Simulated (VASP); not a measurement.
# Bands of Ga along high-symmetry lines

Ga in the orthorhombic space group Cmce; a = 4.511 Å, b = 7.645 Å and c = 4.517 Å. The bands below were taken from a PBE calculation by VASP (7 × 7 × 6 k-points). Zero is the Fermi level.

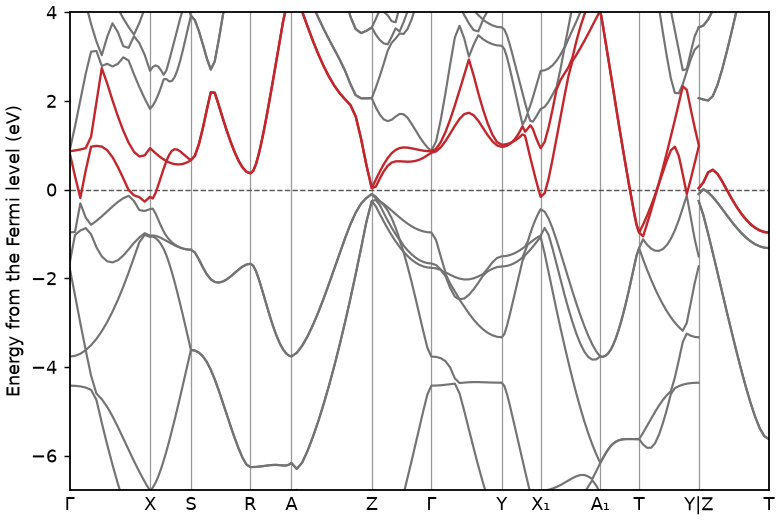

There is no gap: two bands pass through the Fermi level on the path. The lowest of them runs from −1.05 eV between T and Y (about 7 % of the way from T) to 4.30 eV between A and Z (about 7 % of the way from A). Another, higher up, runs from −0.97 eV at T to 4.30 eV between A and Z (about 7 % of the way from A).

The run (VASP, SCF and bands, PBE, Ga, 4 atoms, k-mesh 7×7×6, cutoff 400 eV) took 1.7 min on 4 MPI ranks of AMD EPYC 7R43 (Zen 3), shared host.
